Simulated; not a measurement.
# AlHS (singlet): PBE, r2SCAN, PBE0, B3LYP over a scan of the scale of all distances, 6-31G, part 2 of 3

Gaussian basis; 6-31G, all electrons in the functionals. The steps go on from the part before.

**14. r2SCAN, 1.486**

Contents of in.yaml:

```yaml
crystal:
  periodic: [false, false, false]
  atoms:
    - {symbol: Al, position_ang: [0.000000, 0.000000, 0.212647]}
    - {symbol: S, position_ang: [0.000000, 0.000000, -2.757570]}
    - {symbol: H, position_ang: [0.000000, 0.000000, 2.544924]}
basis:
  gaussian: {orbitals: 6-31G}
magnetization: {spin_polarized: true, initial_magnetization: 0}
hamiltonian: {xc: {name: r2SCAN}}
```

The run is started by

```sh
dft run in.yaml --threads 1 --pin off --events-out ev --progress --plain --max-ram 2393MiB
```

What it wrote (excerpt; [...] marks lines left out):

```text
Functional definition: r2SCAN
  name "r2SCAN"
  cite "Furness, Kaplan, Ning, Perdew & Sun, J. Phys. Chem. Lett. 11, 8208 (2020) doi:10.1021/acs.jpclett.0c02405"
  cite "Furness, Kaplan, Ning, Perdew & Sun, J. Phys. Chem. Lett. 11, 9248 (2020) doi:10.1021/acs.jpclett.0c03077"
  parent r2scan
[...]
310 factors; integrals over basis functions are off by at most 1.2e-4 eV
[...]
mean field -17441.64912392 eV, -640.9687829295 hartree, gradient 8.4e-6 eV, S^2 0.986416; 20 other end points of the search recorded, 0 dependent functions left out
reference -17441.64913783 eV, -640.9687834408 hartree; 15, 15 occupied and 13, 13 virtual orbitals, 310 factors
Total energy: -17441.64913783 eV, -640.9687834408 hartree
```

Run time: 18 s. Hardware: 1 thread of Intel Xeon at 2.60GHz, shared host.

From the report: ⟨S²⟩ of the determinant 0.986 (pure singlet: 0.00). The determinant of r2SCAN (⟨S²⟩ 0.99) is far from a pure spin state, so its energy mixes those of several spin states; that is harmless only where they are near-degenerate.

From 1.000: +89.3 kcal/mol.

**15. r2SCAN, 1.731**

Contents of in.yaml:

```yaml
crystal:
  periodic: [false, false, false]
  atoms:
    - {symbol: Al, position_ang: [0.000000, 0.000000, 0.247706]}
    - {symbol: S, position_ang: [0.000000, 0.000000, -3.212217]}
    - {symbol: H, position_ang: [0.000000, 0.000000, 2.964511]}
basis:
  gaussian: {orbitals: 6-31G}
magnetization: {spin_polarized: true, initial_magnetization: 0}
hamiltonian: {xc: {name: r2SCAN}}
```

Launched as before.

What it wrote (excerpt; [...] marks lines left out):

```text
Functional definition: r2SCAN
  name "r2SCAN"
  cite "Furness, Kaplan, Ning, Perdew & Sun, J. Phys. Chem. Lett. 11, 8208 (2020) doi:10.1021/acs.jpclett.0c02405"
  cite "Furness, Kaplan, Ning, Perdew & Sun, J. Phys. Chem. Lett. 11, 9248 (2020) doi:10.1021/acs.jpclett.0c03077"
  parent r2scan
[...]
310 factors; integrals over basis functions are off by at most 2.0e-4 eV
[...]
mean field -17440.67294126 eV, -640.9329088785 hartree, gradient 1.4e-5 eV, S^2 1.043920; 17 other end points of the search recorded, 0 dependent functions left out
reference -17440.67295551 eV, -640.9329094024 hartree; 15, 15 occupied and 13, 13 virtual orbitals, 310 factors
Total energy: -17440.67295551 eV, -640.9329094024 hartree
```

Run time: 15 s. Hardware: 1 thread of Intel Xeon at 2.60GHz, shared host.

From the report: ⟨S²⟩ of the determinant 1.044 (pure singlet: 0.00). The determinant of r2SCAN (⟨S²⟩ 1.04) is far from a pure spin state, so its energy mixes those of several spin states; that is harmless only where they are near-degenerate.

From 1.000: +111.8 kcal/mol.

**16. r2SCAN, 2.014**

Contents of in.yaml:

```yaml
crystal:
  periodic: [false, false, false]
  atoms:
    - {symbol: Al, position_ang: [0.000000, 0.000000, 0.288203]}
    - {symbol: S, position_ang: [0.000000, 0.000000, -3.737380]}
    - {symbol: H, position_ang: [0.000000, 0.000000, 3.449176]}
basis:
  gaussian: {orbitals: 6-31G}
magnetization: {spin_polarized: true, initial_magnetization: 0}
hamiltonian: {xc: {name: r2SCAN}}
```

Launched as before.

What it wrote (excerpt; [...] marks lines left out):

```text
Functional definition: r2SCAN
  name "r2SCAN"
  cite "Furness, Kaplan, Ning, Perdew & Sun, J. Phys. Chem. Lett. 11, 8208 (2020) doi:10.1021/acs.jpclett.0c02405"
  cite "Furness, Kaplan, Ning, Perdew & Sun, J. Phys. Chem. Lett. 11, 9248 (2020) doi:10.1021/acs.jpclett.0c03077"
  parent r2scan
[...]
310 factors; integrals over basis functions are off by at most 3.0e-4 eV
[...]
mean field -17439.81737583 eV, -640.9014674288 hartree, gradient 1.9e-6 eV, S^2 1.125395; 20 other end points of the search recorded, 0 dependent functions left out
reference -17439.81739079 eV, -640.9014679787 hartree; 15, 15 occupied and 13, 13 virtual orbitals, 310 factors
Total energy: -17439.81739079 eV, -640.9014679787 hartree
```

Wall time 18 s (1 thread of Intel Xeon at 2.60GHz, shared host).

From the report: ⟨S²⟩ of the determinant 1.125 (pure singlet: 0.00). The determinant of r2SCAN (⟨S²⟩ 1.13) is far from a pure spin state, so its energy mixes those of several spin states; that is harmless only where they are near-degenerate.

From 1.000: +131.6 kcal/mol.

**17. r2SCAN, 2.441**

Contents of in.yaml:

```yaml
crystal:
  periodic: [false, false, false]
  atoms:
    - {symbol: Al, position_ang: [0.000000, 0.000000, 0.349307]}
    - {symbol: S, position_ang: [0.000000, 0.000000, -4.529764]}
    - {symbol: H, position_ang: [0.000000, 0.000000, 4.180457]}
basis:
  gaussian: {orbitals: 6-31G}
magnetization: {spin_polarized: true, initial_magnetization: 0}
hamiltonian: {xc: {name: r2SCAN}}
```

Same command.

What it wrote (excerpt; [...] marks lines left out):

```text
Functional definition: r2SCAN
  name "r2SCAN"
  cite "Furness, Kaplan, Ning, Perdew & Sun, J. Phys. Chem. Lett. 11, 8208 (2020) doi:10.1021/acs.jpclett.0c02405"
  cite "Furness, Kaplan, Ning, Perdew & Sun, J. Phys. Chem. Lett. 11, 9248 (2020) doi:10.1021/acs.jpclett.0c03077"
  parent r2scan
[...]
311 factors; integrals over basis functions are off by at most 3.1e-4 eV
[...]
mean field -17439.21715010 eV, -640.8794095403 hartree, gradient 2.4e-6 eV, S^2 1.594053; 18 other end points of the search recorded, 0 dependent functions left out
reference -17439.21716561 eV, -640.8794101103 hartree; 15, 15 occupied and 13, 13 virtual orbitals, 311 factors
Total energy: -17439.21716561 eV, -640.8794101103 hartree
```

It took 38 s on 1 thread of Intel Xeon at 2.60GHz, shared host.

From the report: ⟨S²⟩ of the determinant 1.594 (pure singlet: 0.00). The determinant of r2SCAN (⟨S²⟩ 1.59) is far from a pure spin state, so its energy mixes those of several spin states; that is harmless only where they are near-degenerate.

From 1.000: +145.4 kcal/mol.

**18. PBE0, 0.888**

Contents of in.yaml:

```yaml
crystal:
  periodic: [false, false, false]
  atoms:
    - {symbol: Al, position_ang: [0.000000, 0.000000, 0.127073]}
    - {symbol: S, position_ang: [0.000000, 0.000000, -1.647862]}
    - {symbol: H, position_ang: [0.000000, 0.000000, 1.520789]}
basis:
  gaussian: {orbitals: 6-31G}
hamiltonian: {xc: {name: PBE0}}
output: {orbitals: {seedname: orbitals}}
```

Same command.

What it wrote (excerpt; [...] marks lines left out):

```text
Functional definition: PBE0
  name "PBE0"
  cite "Adamo & Barone, J. Chem. Phys. 110, 6158 (1999) doi:10.1063/1.478522"
  cite "Perdew, Burke & Ernzerhof, Phys. Rev. Lett. 77, 3865 (1996) doi:10.1103/PhysRevLett.77.3865"
  parent pbe
[...]
313 factors; integrals over basis functions are off by at most 1.0e-4 eV
[...]
mean field -17438.28373488 eV, -640.8451071637 hartree, gradient 3.8e-6 eV, S^2 0.000000; 0 other end points of the search recorded, 0 dependent functions left out
reference -17438.28376078 eV, -640.8451081155 hartree; 15, 15 occupied and 13, 13 virtual orbitals, 313 factors
Total energy: -17438.28376078 eV, -640.8451081155 hartree
```

Wall time 0.45 s (1 thread of Intel Xeon at 2.60GHz, shared host).

**19. PBE0, 1.000**

Contents of in.yaml:

```yaml
crystal:
  periodic: [false, false, false]
  atoms:
    - {symbol: Al, position_ang: [0.000000, 0.000000, 0.143100]}
    - {symbol: S, position_ang: [0.000000, 0.000000, -1.855700]}
    - {symbol: H, position_ang: [0.000000, 0.000000, 1.712600]}
basis:
  gaussian: {orbitals: 6-31G}
hamiltonian: {xc: {name: PBE0}}
output: {forces: true, orbitals: {seedname: orbitals}}
```

Same command.

What it wrote (excerpt; [...] marks lines left out):

```text
Functional definition: PBE0
  name "PBE0"
  cite "Adamo & Barone, J. Chem. Phys. 110, 6158 (1999) doi:10.1063/1.478522"
  cite "Perdew, Burke & Ernzerhof, Phys. Rev. Lett. 77, 3865 (1996) doi:10.1103/PhysRevLett.77.3865"
  parent pbe
[...]
311 factors; integrals over basis functions are off by at most 1.3e-4 eV
[...]
reference -17440.00343110 eV, -640.9083048341 hartree; 15, 15 occupied and 13, 13 virtual orbitals, 311 factors
Total energy: -17440.00343110 eV, -640.9083048341 hartree
Atom 0 at     0.000000     0.000000     0.143100 Å, force    -0.000000    -0.000000     1.634767 eV/Å
Atom 1 at     0.000000     0.000000    -1.855700 Å, force     0.000000     0.000000    -1.814886 eV/Å
Atom 2 at     0.000000     0.000000     1.712600 Å, force     0.000000     0.000000     0.180119 eV/Å
Dipole moment:    -0.000000     0.000000     0.854509 e Å
```

It took 0.54 s on 1 thread of Intel Xeon at 2.60GHz, shared host.

**20. PBE0, 1.123**

Contents of in.yaml:

```yaml
crystal:
  periodic: [false, false, false]
  atoms:
    - {symbol: Al, position_ang: [0.000000, 0.000000, 0.160701]}
    - {symbol: S, position_ang: [0.000000, 0.000000, -2.083951]}
    - {symbol: H, position_ang: [0.000000, 0.000000, 1.923250]}
basis:
  gaussian: {orbitals: 6-31G}
hamiltonian: {xc: {name: PBE0}}
output: {orbitals: {seedname: orbitals}}
```

Launched as before.

What it wrote (excerpt; [...] marks lines left out):

```text
Functional definition: PBE0
  name "PBE0"
  cite "Adamo & Barone, J. Chem. Phys. 110, 6158 (1999) doi:10.1063/1.478522"
  cite "Perdew, Burke & Ernzerhof, Phys. Rev. Lett. 77, 3865 (1996) doi:10.1103/PhysRevLett.77.3865"
  parent pbe
[...]
310 factors; integrals over basis functions are off by at most 1.3e-4 eV
[...]
mean field -17439.63635540 eV, -640.8948150508 hartree, gradient 9.1e-6 eV, S^2 0.000000; 0 other end points of the search recorded, 0 dependent functions left out
reference -17439.63638061 eV, -640.8948159773 hartree; 15, 15 occupied and 13, 13 virtual orbitals, 310 factors
Total energy: -17439.63638061 eV, -640.8948159773 hartree
```

Run time: 0.42 s. Hardware: 1 thread of Intel Xeon at 2.60GHz, shared host.

From 1.000: +8.5 kcal/mol.

**21. PBE0, 1.302**

Contents of in.yaml:

```yaml
crystal:
  periodic: [false, false, false]
  atoms:
    - {symbol: Al, position_ang: [0.000000, 0.000000, 0.186316]}
    - {symbol: S, position_ang: [0.000000, 0.000000, -2.416121]}
    - {symbol: H, position_ang: [0.000000, 0.000000, 2.229805]}
basis:
  gaussian: {orbitals: 6-31G}
magnetization: {spin_polarized: true, initial_magnetization: 0}
hamiltonian: {xc: {name: PBE0}}
output: {orbitals: {seedname: orbitals}}
```

Launched as before.

What it wrote (excerpt; [...] marks lines left out):

```text
Functional definition: PBE0
  name "PBE0"
  cite "Adamo & Barone, J. Chem. Phys. 110, 6158 (1999) doi:10.1063/1.478522"
  cite "Perdew, Burke & Ernzerhof, Phys. Rev. Lett. 77, 3865 (1996) doi:10.1103/PhysRevLett.77.3865"
  parent pbe
[...]
310 factors; integrals over basis functions are off by at most 1.1e-4 eV
[...]
mean field -17437.75926846 eV, -640.8258333781 hartree, gradient 1.7e-6 eV, S^2 0.000000; 2 other end points of the search recorded, 0 dependent functions left out
reference -17437.75929371 eV, -640.8258343062 hartree; 15, 15 occupied and 13, 13 virtual orbitals, 310 factors
Total energy: -17437.75929371 eV, -640.8258343062 hartree
```

Run time: 1.4 s. Hardware: 1 thread of Intel Xeon at 2.60GHz, shared host.

From the report: ⟨S²⟩ of the determinant 0.000 (pure singlet: 0.00).

From 1.000: +51.8 kcal/mol.

**22. PBE0, 1.486**

Contents of in.yaml:

```yaml
crystal:
  periodic: [false, false, false]
  atoms:
    - {symbol: Al, position_ang: [0.000000, 0.000000, 0.212647]}
    - {symbol: S, position_ang: [0.000000, 0.000000, -2.757570]}
    - {symbol: H, position_ang: [0.000000, 0.000000, 2.544924]}
basis:
  gaussian: {orbitals: 6-31G}
magnetization: {spin_polarized: true, initial_magnetization: 0}
hamiltonian: {xc: {name: PBE0}}
output: {orbitals: {seedname: orbitals}}
```

Same command.

What it wrote (excerpt; [...] marks lines left out):

```text
Functional definition: PBE0
  name "PBE0"
  cite "Adamo & Barone, J. Chem. Phys. 110, 6158 (1999) doi:10.1063/1.478522"
  cite "Perdew, Burke & Ernzerhof, Phys. Rev. Lett. 77, 3865 (1996) doi:10.1103/PhysRevLett.77.3865"
  parent pbe
[...]
310 factors; integrals over basis functions are off by at most 1.2e-4 eV
[...]
mean field -17436.20787740 eV, -640.7688208084 hartree, gradient 4.6e-6 eV, S^2 1.028757; 10 other end points of the search recorded, 0 dependent functions left out
reference -17436.20790375 eV, -640.7688217767 hartree; 15, 15 occupied and 13, 13 virtual orbitals, 310 factors
Total energy: -17436.20790375 eV, -640.7688217767 hartree
```

Wall time 5.5 s (1 thread of Intel Xeon at 2.60GHz, shared host).

From the report: ⟨S²⟩ of the determinant 1.029 (pure singlet: 0.00). The determinant of PBE0 (⟨S²⟩ 1.03) is far from a pure spin state, so its energy mixes those of several spin states; that is harmless only where they are near-degenerate.

From 1.000: +87.5 kcal/mol.

**23. PBE0, 1.731**

Contents of in.yaml:

```yaml
crystal:
  periodic: [false, false, false]
  atoms:
    - {symbol: Al, position_ang: [0.000000, 0.000000, 0.247706]}
    - {symbol: S, position_ang: [0.000000, 0.000000, -3.212217]}
    - {symbol: H, position_ang: [0.000000, 0.000000, 2.964511]}
basis:
  gaussian: {orbitals: 6-31G}
magnetization: {spin_polarized: true, initial_magnetization: 0}
hamiltonian: {xc: {name: PBE0}}
output: {orbitals: {seedname: orbitals}}
```

Launched as before.

What it wrote (excerpt; [...] marks lines left out):

```text
Functional definition: PBE0
  name "PBE0"
  cite "Adamo & Barone, J. Chem. Phys. 110, 6158 (1999) doi:10.1063/1.478522"
  cite "Perdew, Burke & Ernzerhof, Phys. Rev. Lett. 77, 3865 (1996) doi:10.1103/PhysRevLett.77.3865"
  parent pbe
[...]
310 factors; integrals over basis functions are off by at most 2.0e-4 eV
[...]
mean field -17435.21389545 eV, -640.7322926454 hartree, gradient 1.2e-5 eV, S^2 1.063663; 12 other end points of the search recorded, 0 dependent functions left out
reference -17435.21392258 eV, -640.7322936424 hartree; 15, 15 occupied and 13, 13 virtual orbitals, 310 factors
Total energy: -17435.21392258 eV, -640.7322936424 hartree
```

It took 4.2 s on 1 thread of Intel Xeon at 2.60GHz, shared host.

From the report: ⟨S²⟩ of the determinant 1.064 (pure singlet: 0.00). The determinant of PBE0 (⟨S²⟩ 1.06) is far from a pure spin state, so its energy mixes those of several spin states; that is harmless only where they are near-degenerate.

From 1.000: +110.4 kcal/mol.

Orbitals, density, ELF and potential are computed afterwards from the orbital file.

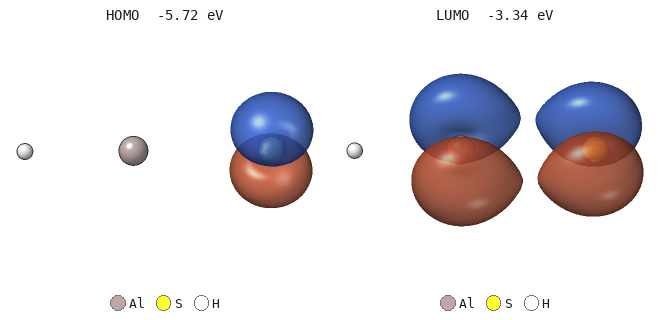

PBE0/6-31G orbitals (alpha spin) near the gap, drawn at the value that encloses 70 % of each; the two colours are the two signs.

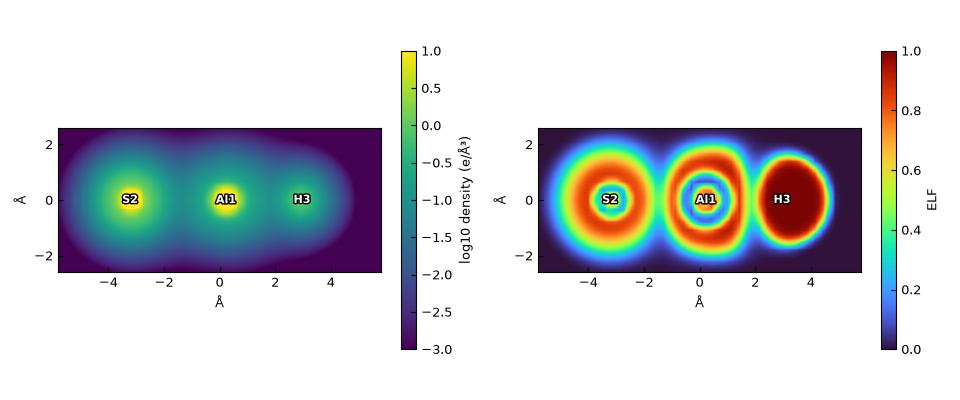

Density (left) and ELF (right) in a plane through or near 3 of the atoms.

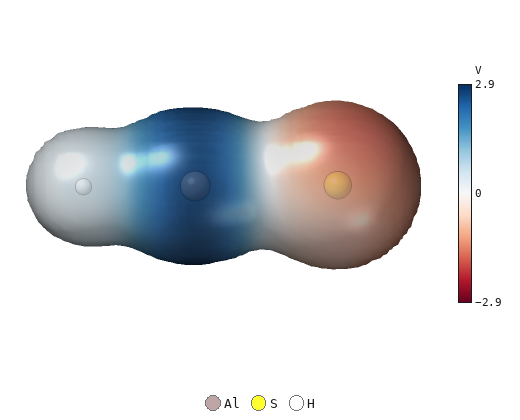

The potential that a unit positive charge feels on the 0.002 e/bohr³ surface, from -1.78 V near S2 to 2.90 V near Al1.

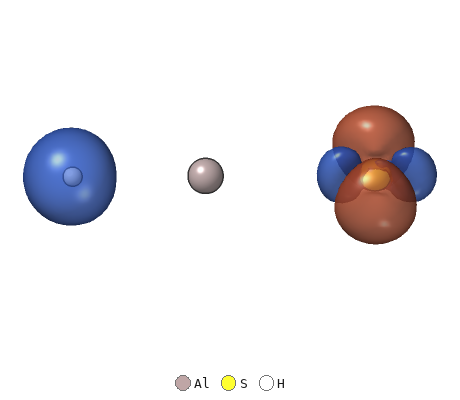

Spin density at ±0.04 e/Å³ (alpha excess blue, beta excess red).

**24. PBE0, 2.014**

Contents of in.yaml:

```yaml
crystal:
  periodic: [false, false, false]
  atoms:
    - {symbol: Al, position_ang: [0.000000, 0.000000, 0.288203]}
    - {symbol: S, position_ang: [0.000000, 0.000000, -3.737380]}
    - {symbol: H, position_ang: [0.000000, 0.000000, 3.449176]}
basis:
  gaussian: {orbitals: 6-31G}
magnetization: {spin_polarized: true, initial_magnetization: 0}
hamiltonian: {xc: {name: PBE0}}
output: {orbitals: {seedname: orbitals}}
```

The command is unchanged.

What it wrote (excerpt; [...] marks lines left out):

```text
Functional definition: PBE0
  name "PBE0"
  cite "Adamo & Barone, J. Chem. Phys. 110, 6158 (1999) doi:10.1063/1.478522"
  cite "Perdew, Burke & Ernzerhof, Phys. Rev. Lett. 77, 3865 (1996) doi:10.1103/PhysRevLett.77.3865"
  parent pbe
[...]
310 factors; integrals over basis functions are off by at most 3.0e-4 eV
[...]
mean field -17434.36405611 eV, -640.7010616255 hartree, gradient 1.4e-6 eV, S^2 1.196560; 16 other end points of the search recorded, 0 dependent functions left out
reference -17434.36408511 eV, -640.7010626914 hartree; 15, 15 occupied and 13, 13 virtual orbitals, 310 factors
Total energy: -17434.36408511 eV, -640.7010626914 hartree
```

Run time: 5.5 s. Hardware: 1 thread of Intel Xeon at 2.60GHz, shared host.

From the report: ⟨S²⟩ of the determinant 1.197 (pure singlet: 0.00). The determinant of PBE0 (⟨S²⟩ 1.20) is far from a pure spin state, so its energy mixes those of several spin states; that is harmless only where they are near-degenerate.

From 1.000: +130.0 kcal/mol.

[end of part 2 of 3]
